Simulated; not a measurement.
Single-point calculation of BaTl2

System: BaTl2 (P6₃/mmc, 6 atoms in the cell).
Method: DFT PBE, spin-orbit coupling, plane waves, PAW; levels and slopes on a dense k mesh at the converged density.

The structure derives from a Materials Project entry. Figures and captions count atoms from 1; the log counts them from 0 in places.

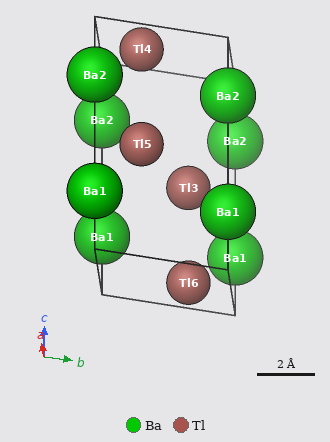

**Figure 1.** The structure as given in the input (spheres-only view of the cell of the calculation, seen at an oblique angle; atoms are numbered from 1 in the order of the input).

### Input file
```yaml
crystal:
  lattice:
    - [5.29410746, 0.0, 0.0]
    - [-2.64705373, 4.58483155, 0.0]
    - [0.0, 0.0, 8.62833932]
  atoms:
    - { symbol: Ba, position: [0.0, 0.0, 0.25] }
    - { symbol: Ba, position: [0.0, 0.0, 0.75] }
    - { symbol: Tl, position: [0.33333333, 0.66666667, 0.45373435] }
    - { symbol: Tl, position: [0.66666667, 0.33333333, 0.95373435] }
    - { symbol: Tl, position: [0.66666667, 0.33333333, 0.54626565] }
    - { symbol: Tl, position: [0.33333333, 0.66666667, 0.04626565] }
basis:
  ecutwfc: 420
kpoints:
  mp_grid: { grid: [12, 12, 6] }
hamiltonian:
  xc: pbe
  pseudopotentials: { kind: paw_fr }
scf:
  occupations: { method: gaussian, width: 0.05 }
output:
  forces: true
  eigenvalues: true
  eigenstates:
    nscf_kmesh: { grid: [18, 18, 10] }
    top_band: c12
    de_dk: true
    localisation: true
  stress: true
checkpoint:
  write: ck
  compress: false
  write_wavefunctions: false
  write_every: 100000
magnetization:
  noncollinear: true
  spin_orbit: true
```

Launched with:
```bash
dft run input.yaml --threads 2 --pin off --max-ram 5120MiB --backend cpu --events-out ev --progress --plain --runs-dir out
```

### Log
```
Engine: dft, aarch64-unknown-linux-gnu
Pseudopotentials: kind: paw_fr
Pseudopotential: Ba, paw_fr, valence charge 10, recommended cutoff 420 eV (normal), Ba.paw#standard-fr
Pseudopotential: Tl, paw_fr, valence charge 13, recommended cutoff 420 eV (normal), Tl.paw#standard-fr
Functional definition: PBE
  parameter kappa = 0.804
  parameter beta = 0.06672455060314922
  exchange = pbe_x(kappa = kappa, mu = beta*pi^2/3)
  correlation = pbe_c(beta = beta)
non-collinear run that drives no moment, with spin-orbit: no starting moment large enough to seed its density (crystal.atoms[].spin), no starting occupations that ask for one, no magnetisation constraint and no magnetic field, so the semilocal B_xc is pinned to zero
Crystal: 6 atoms, lattice volume = 209.432 Å³
Basis set: ecut = 420 eV, 4043 PW (Γ), exchange–correlation on 72×72×120 points (8 copies of the dense FFT grid, shifted against one another)
Bands: 88, of which v1, the nominal top of the filled ones, is band 72 counted from 1 (71 counted from 0)
Symmetry: 24 space group operations + 24 with time reversal
Magnetic group: BNS 194.264 (UNI 1494), of the structure as read, at distance tolerance 5.9e-5 Å
k-points: 76 of 864
Projection manifold: j_resolved (fully-relativistic pseudo-atomic orbitals)
Non-local potential: Ba, projectors of the file, l = 0: 3, l = 1: 4, l = 2: 4, l = 3: 4
Non-local potential: Tl, projectors of the file, l = 0: 2, l = 1: 4, l = 2: 4, l = 3: 2
PAW form: soft (Blöchl's): semilocal exchange-correlation on the pseudo side does not see the compensation charge
PAW one-centre angular grid: Ba, 194 points (default); XC on 64 Gauss nodes
PAW one-centre angular grid: Tl, 590 points (default); XC on 64 Gauss nodes
Initial density: superposition of atomic densities (chi_scale 0.1, normalization cell, long waves kept (reshape's long-wave potential 0.00 eV rms))
Initial wavefunctions: pseudopotential atomic-orbital guess
Functional: x = pbe(κ = 0.804, μ = 0.2195149727645171), c = pbe(β = 0.06672455060314922)
SCF iter   1: F=—  HF=-57832.637290 eV  |F-HF|=—  |Δ(HF+E_count)|=         —  Δρ=3.06e-2  dr2=4.22e0  dr2_m=0.00e0 (ungated)  ethr=3.10e-3  |M|=0.00e0 ∫|m|=0.00e0 μB  |m|>n=0.0e0 m-floor=0.0e0 τ_xc=0.0e0  β_m=0.30  ⟨swp⟩=9.7  Hψ=18514  notcnv=0  defer=44
preconditioner: auto → Kerker (q_TF=auto, 2.284 Å⁻¹)  [metal: Δε(μ)=0.048 eV  Ē_g=10.899 eV  σ=0.050 eV  W_gap=0.43  n_scr=36 (ndim 8)  ℏωp=21.2 eV  f_vac=0.000  D(μ)=1.26/eV (n_scr^D=2)]
spin=Noncollinear: Kerker preconditioning applied to the charge; magnetization (m_x, m_y, m_z) channels mix plain (no charge-response kernel on spin).
SCF iter   2: F=—  HF=-57831.852630 eV  |F-HF|=—  |Δ(HF+E_count)|=   7.85e-1  Δρ=2.12e-2  dr2=2.20e0  dr2_m=0.00e0 (ungated)  ethr=3.10e-3  |M|=0.00e0 ∫|m|=0.00e0 μB  |m|>n=0.0e0 m-floor=0.0e0 τ_xc=0.0e0  β_m=0.62  ⟨swp⟩=2.3  Hψ=4282  notcnv=0  defer=770
SCF iter   3: F=—  HF=-57831.194383 eV  |F-HF|=—  |Δ(HF+E_count)|=   6.58e-1  Δρ=5.12e-3  dr2=9.02e-2  dr2_m=0.00e0 (ungated)  ethr=3.05e-3  |M|=0.00e0 ∫|m|=0.00e0 μB  |m|>n=0.0e0 m-floor=0.0e0 τ_xc=0.0e0  β_m=0.81  ⟨swp⟩=3.1  Hψ=5527  notcnv=0  defer=770
SCF iter   4: F=—  HF=-57831.175486 eV  |F-HF|=—  |Δ(HF+E_count)|=   1.89e-2  Δρ=1.21e-3  dr2=7.59e-3  dr2_m=0.00e0 (ungated)  ethr=1.25e-4  |M|=0.00e0 ∫|m|=0.00e0 μB  |m|>n=0.0e0 m-floor=0.0e0 τ_xc=0.0e0  β_m=0.90  ⟨swp⟩=4.0  Hψ=6946  notcnv=0  defer=768
SCF iter   5: F=—  HF=-57831.175760 eV  |F-HF|=—  |Δ(HF+E_count)|=   2.74e-4  Δρ=5.33e-4  dr2=1.30e-3  dr2_m=0.00e0 (ungated)  ethr=1.05e-5  |M|=0.00e0 ∫|m|=0.00e0 μB  |m|>n=0.0e0 m-floor=0.0e0 τ_xc=0.0e0  β_m=0.95  ⟨swp⟩=2.0  Hψ=3998  notcnv=0  defer=768
SCF iter   6: F=—  HF=-57831.176082 eV  |F-HF|=—  |Δ(HF+E_count)|=   3.22e-4  Δρ=1.42e-4  dr2=9.90e-5  dr2_m=0.00e0 (ungated)  ethr=1.81e-6  |M|=0.00e0 ∫|m|=0.00e0 μB  |m|>n=0.0e0 m-floor=0.0e0 τ_xc=0.0e0  β_m=0.98  ⟨swp⟩=2.9  Hψ=5395  notcnv=0  defer=768
SCF iter   7: F=—  HF=-57831.176104 eV  |F-HF|=—  |Δ(HF+E_count)|=   2.22e-5  Δρ=5.09e-5  dr2=1.29e-5  dr2_m=0.00e0 (ungated)  ethr=1.37e-7  |M|=0.00e0 ∫|m|=0.00e0 μB  |m|>n=0.0e0 m-floor=0.0e0 τ_xc=0.0e0  β_m=0.99  ⟨swp⟩=2.0  Hψ=3571  notcnv=0  defer=768
SCF iter   8: F=—  HF=-57831.176107 eV  |F-HF|=—  |Δ(HF+E_count)|=   2.83e-6  Δρ=1.85e-5  dr2=1.36e-6  dr2_m=0.00e0 (ungated)  ethr=1.79e-8  |M|=0.00e0 ∫|m|=0.00e0 μB  |m|>n=0.0e0 m-floor=0.0e0 τ_xc=0.0e0  β_m=0.99  ⟨swp⟩=2.9  Hψ=5441  notcnv=0  defer=768
SCF iter   9: F=—  HF=-57831.176179 eV  |F-HF|=—  |Δ(HF+E_count)|=   7.15e-5  Δρ=4.79e-6  dr2=1.24e-7  dr2_m=0.00e0 (ungated)  ethr=1.88e-9  |M|=0.00e0 ∫|m|=0.00e0 μB  |m|>n=0.0e0 m-floor=0.0e0 τ_xc=0.0e0  β_m=1.00  ⟨swp⟩=2.9  Hψ=5776  notcnv=0  defer=768
SCF iter  10: F=—  HF=-57831.176179 eV  |F-HF|=—  |Δ(HF+E_count)|=   1.16e-8  Δρ=1.60e-6  dr2=1.19e-8  dr2_m=0.00e0 (ungated)  ethr=1.72e-10  |M|=0.00e0 ∫|m|=0.00e0 μB  |m|>n=0.0e0 m-floor=0.0e0 τ_xc=0.0e0  β_m=1.00  ⟨swp⟩=2.9  Hψ=5639  notcnv=0  defer=768
SCF iter  11: F=—  HF=-57831.176179 eV  |F-HF|=—  |Δ(HF+E_count)|=  7.28e-11  Δρ=4.41e-7  dr2=7.54e-10  dr2_m=0.00e0 (ungated)  ethr=1.66e-11  |M|=0.00e0 ∫|m|=0.00e0 μB  |m|>n=0.0e0 m-floor=0.0e0 τ_xc=0.0e0  β_m=1.00  ⟨swp⟩=2.9  Hψ=5231  notcnv=0  defer=768
SCF iter  12: F=—  HF=-57831.176179 eV  |F-HF|=—  |Δ(HF+E_count)|=  2.18e-10  Δρ=1.50e-7  dr2=5.60e-11  dr2_m=0.00e0 (ungated)  ethr=1.05e-12  |M|=0.00e0 ∫|m|=0.00e0 μB  |m|>n=0.0e0 m-floor=0.0e0 τ_xc=0.0e0  β_m=1.00  ⟨swp⟩=2.0  Hψ=3737  notcnv=0  defer=768
SCF iter  13: F=-57831.176179 eV  HF=-57831.176179 eV  |F-HF|=7.28e-12  |Δ(HF+E_count)|=  5.09e-11  Δρ=3.83e-8  dr2=2.91e-12  dr2_m=0.00e0 (ungated)  ethr=1.00e-12  |M|=0.00e0 ∫|m|=0.00e0 μB  |m|>n=0.0e0 m-floor=0.0e0 τ_xc=0.0e0  ⟨swp⟩=14.0  Hψ=20775  notcnv=0
SCF 1 converged in 13 iterations: F = -57831.176179 eV  dr2 = 2.91e-12
  greatest PAW one-centre occupation: 0.959 electrons in one spin orbital (limit 2), on the Tl atom at site 5 (counted from 0), in its partial waves of l = 2
```

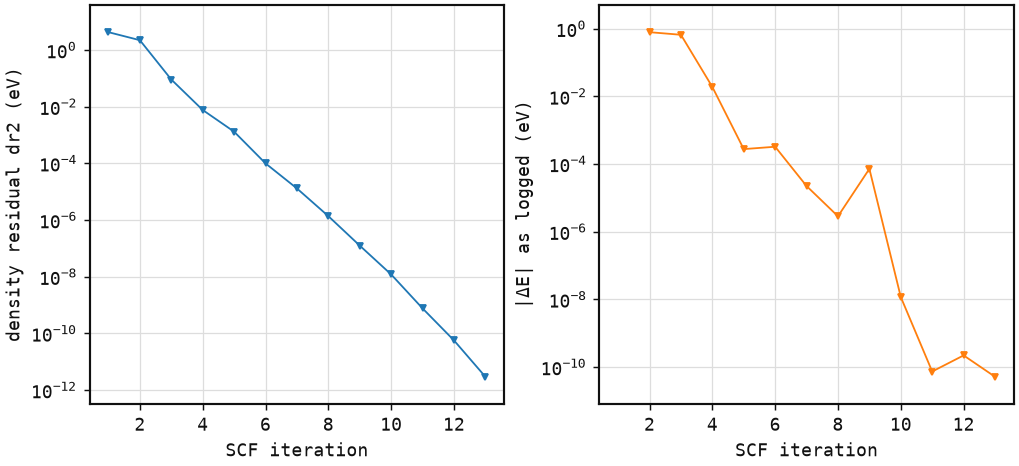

**Figure 2.** Convergence of the self-consistent field: density residual dr2 and size of the energy change against the SCF iteration. The residual falls at every step.

```
NSCF: frozen V_eff on 222 k-points
SCF converged after 13 iterations
Magnetization: |M| = 0.0000 μB,  M = (+0.0000, +0.0000, +0.0000) μB
Absolute magnetization: 0.0000 μB (∫|m|)
  site 0: m = (+0.0000, +0.0000, +0.0000) μB, |m| = 0.0000 μB  (R = 1.45 Å)
  site 1: m = (+0.0000, +0.0000, +0.0000) μB, |m| = 0.0000 μB  (R = 1.45 Å)
  site 2: m = (+0.0000, +0.0000, +0.0000) μB, |m| = 0.0000 μB  (R = 1.30 Å)
  site 3: m = (+0.0000, +0.0000, +0.0000) μB, |m| = 0.0000 μB  (R = 1.30 Å)
  site 4: m = (+0.0000, +0.0000, +0.0000) μB, |m| = 0.0000 μB  (R = 1.30 Å)
  site 5: m = (+0.0000, +0.0000, +0.0000) μB, |m| = 0.0000 μB  (R = 1.30 Å)
Free energy (F): -57831.176179 eV
Harris-Foulkes:  -57831.176179 eV  (|F-HF|=7.28e-12)
Internal energy: -57831.174757 eV  (E = F + TS)
E sigma→0 (E₀):  -57831.175468 eV
Entropy (-TS):   -0.001421 eV (-0.237 meV/atom)
Fermi energy:    9.276202 eV
--- Per-component energies (eV) ---
  E_band       = -118.974874
  E_kinetic    = 1677.966831
  E_local      = -4692.848940  (includes V_loc(G=0)·N_el)
  E_nonlocal   = 1377.080097
  E_hartree    = 1765.008348
  E_xc         = -1257.881122
  E_vxc        = -840.391310  (∫ρ·V_xc dr)
  E_paw        = -51268.617800  (= ΣΔE_a)
  E_vpaw       = -1170.798352  (= ΣTr[D̂ρ^β])
  E_aug_tail   = 0.000130  (compensation charges beyond the density's cutoff)
  E_ewald      = -5431.882300
  E_smearing   = -0.001421  (= −TS)
  E_closure    = 0.000000  (closes the sum)
  Σ components = -57831.176179   (vs F -57831.176179, Δ=0.00e0)
--- Forces (eV/Å), atoms counted from 1 ---
  atom   1  Ba    -0.00000000     0.00000000     0.00000000
  atom   2  Ba     0.00000000    -0.00000000     0.00000000
  atom   3  Tl    -0.00000000     0.00000000     0.02685740
  atom   4  Tl    -0.00000000    -0.00000000     0.02685740
  atom   5  Tl     0.00000000     0.00000000    -0.02685740
  atom   6  Tl    -0.00000000     0.00000000    -0.02685740
  max |Σ_I F_I| component: 4.63e-17 eV/Å
--- Stress (GPa, compression-positive) ---
        0.626522       0.000000       0.000000
        0.000000       0.626522       0.000000
        0.000000       0.000000       0.268308
  P = ⅓ Tr σ = 0.5071 GPa (5.071 kbar)
--- Band table (eV; the first three rows and the last of 76) ---
  k-point 0: bands = ["-19.0559", "-19.0559", "-19.0326", "-19.0326", "-5.7895", "-5.7895", "-5.6966", "-5.6966", "-4.0288", "-4.0288", "-3.8917", "-3.8917", "-3.8239", "-3.8239", "-3.6795", "-3.6795", "-3.4235", "-3.4235", "-3.3778", "-3.3778", "-3.3423", "-3.3423", "-3.3338", "-3.3338", "-3.2750", "-3.2750", "-3.2604", "-3.2604", "-3.2064", "-3.2064", "-3.1178", "-3.1178", "-1.4199", "-1.4199", "-1.3510", "-1.3510", "-1.2710", "-1.2710", "-1.2223", "-1.2223", "-1.1636", "-1.1636", "-1.1149", "-1.1149", "-1.1080", "-1.1080", "-1.0944", "-1.0944", "-1.0689", "-1.0689", "-1.0585", "-1.0585", "-1.0399", "-1.0399", "-0.9492", "-0.9492", "0.8509", "0.8509", "2.1847", "2.1847", "4.6717", "4.6717", "6.9068", "6.9068", "7.9731", "7.9731", "8.0950", "8.0950", "8.6398", "8.6398", "9.0411", "9.0411", "9.7752", "9.7752", "10.0754", "10.0754", "10.2622", "10.2622", "10.4710", "10.4710", "10.6307", "10.6307", "11.0709", "11.0709", "11.5853", "11.5853", "11.6416", "11.6416"]
  k-point 1: bands = ["-19.0543", "-19.0543", "-19.0342", "-19.0342", "-5.7824", "-5.7824", "-5.7020", "-5.7020", "-4.0101", "-4.0101", "-3.8872", "-3.8872", "-3.8284", "-3.8284", "-3.7099", "-3.7099", "-3.4208", "-3.4208", "-3.3716", "-3.3716", "-3.3498", "-3.3498", "-3.3431", "-3.3431", "-3.2710", "-3.2710", "-3.2409", "-3.2409", "-3.2113", "-3.2113", "-3.1240", "-3.1240", "-1.4159", "-1.4159", "-1.3569", "-1.3569", "-1.2636", "-1.2636", "-1.2173", "-1.2173", "-1.1720", "-1.1720", "-1.1335", "-1.1335", "-1.0940", "-1.0940", "-1.0911", "-1.0911", "-1.0693", "-1.0693", "-1.0630", "-1.0630", "-1.0308", "-1.0308", "-0.9546", "-0.9546", "0.9174", "0.9174", "2.0465", "2.0465", "4.8595", "4.8595", "6.7516", "6.7516", "8.0300", "8.0300", "8.1813", "8.1813", "8.7045", "8.7045", "8.9848", "8.9848", "9.6621", "9.6621", "10.1141", "10.1141", "10.1405", "10.1405", "10.3368", "10.3368", "10.6932", "10.6932", "11.3546", "11.3546", "11.3796", "11.3796", "11.8170", "11.8170"]
  k-point 2: bands = ["-19.0501", "-19.0501", "-19.0385", "-19.0385", "-5.7636", "-5.7636", "-5.7172", "-5.7172", "-3.9564", "-3.9564", "-3.8748", "-3.8748", "-3.8408", "-3.8408", "-3.7853", "-3.7853", "-3.4124", "-3.4124", "-3.3758", "-3.3758", "-3.3598", "-3.3598", "-3.3455", "-3.3455", "-3.2593", "-3.2593", "-3.2245", "-3.2245", "-3.2053", "-3.2053", "-3.1422", "-3.1422", "-1.4048", "-1.4048", "-1.3713", "-1.3713", "-1.2443", "-1.2443", "-1.2032", "-1.2032", "-1.1926", "-1.1926", "-1.1579", "-1.1579", "-1.0843", "-1.0843", "-1.0822", "-1.0822", "-1.0710", "-1.0710", "-1.0699", "-1.0699", "-1.0120", "-1.0120", "-0.9694", "-0.9694", "1.1075", "1.1075", "1.7347", "1.7347", "5.3095", "5.3095", "6.3604", "6.3604", "8.1960", "8.1960", "8.4406", "8.4406", "8.7553", "8.7553", "8.8964", "8.8964", "9.3401", "9.3401", "9.6247", "9.6247", "10.3292", "10.3292", "10.5534", "10.5534", "10.7898", "10.7898", "11.2034", "11.2034", "11.2861", "11.2861", "12.1590", "12.1590"]
  k-point 75: bands = ["-19.0406", "-19.0406", "-19.0404", "-19.0404", "-5.7640", "-5.7640", "-5.7584", "-5.7584", "-3.9059", "-3.9059", "-3.8857", "-3.8857", "-3.8512", "-3.8512", "-3.8309", "-3.8309", "-3.4111", "-3.4111", "-3.4028", "-3.4028", "-3.3491", "-3.3491", "-3.3295", "-3.3295", "-3.3274", "-3.3274", "-3.2916", "-3.2916", "-3.2104", "-3.2104", "-3.2065", "-3.2065", "-1.3630", "-1.3630", "-1.3387", "-1.3387", "-1.2974", "-1.2974", "-1.2925", "-1.2925", "-1.2265", "-1.2265", "-1.1754", "-1.1754", "-1.1313", "-1.1313", "-1.1066", "-1.1066", "-1.0520", "-1.0520", "-1.0087", "-1.0087", "-0.9160", "-0.9160", "-0.8992", "-0.8992", "2.8685", "2.8685", "2.9122", "2.9122", "3.3975", "3.3975", "3.4029", "3.4029", "7.4603", "7.4603", "7.5176", "7.5176", "8.4154", "8.4154", "8.6600", "8.6600", "10.0281", "10.0281", "10.0689", "10.0689", "11.4004", "11.4004", "11.6865", "11.6865", "11.7710", "11.7710", "11.8920", "11.8920", "12.3776", "12.3776", "12.4913", "12.4913"]
--- Fermi surface from the table of eigenstates, both spin states counted (twice the sheets' area in a run without spin) ---
  How far the three rows differ hints at the mesh's error and does not bound it.
  reading                E - E_F (eV)   area (Å⁻²)  resistivity times mean free path along x, y, z (Ω·m²), under one mean free path over the surface
  by tetrahedra                0.0117        2.171  1.3005e-14  1.3005e-14  1.6880e-14
  by the states' slopes        0.0020        3.577  8.3055e-15  8.3055e-15  9.0721e-15
  on every second point        0.0073        0.592  4.0216e-14  4.0216e-14  1.2024e-13
```

### Summary

- outcome: converged
- space group (tolerance 0.01 Å): P6₃/mmc (194)
- electrons treated: 72
- free energy: −57831.1762 eV
- Fermi energy: 9.276 eV
- net moment of the cell: 0.00 μB
- integrated absolute moment: 0.00 μB
- pressure: 0.51 GPa
- largest force (length of the vector): 0.027 eV/Å
- hardware: 2 threads of Arm Neoverse N1, 98 GiB of memory available, shared host
- wall time: 31 min (CPU time 62 min)
- peak memory: 3.4 GiB
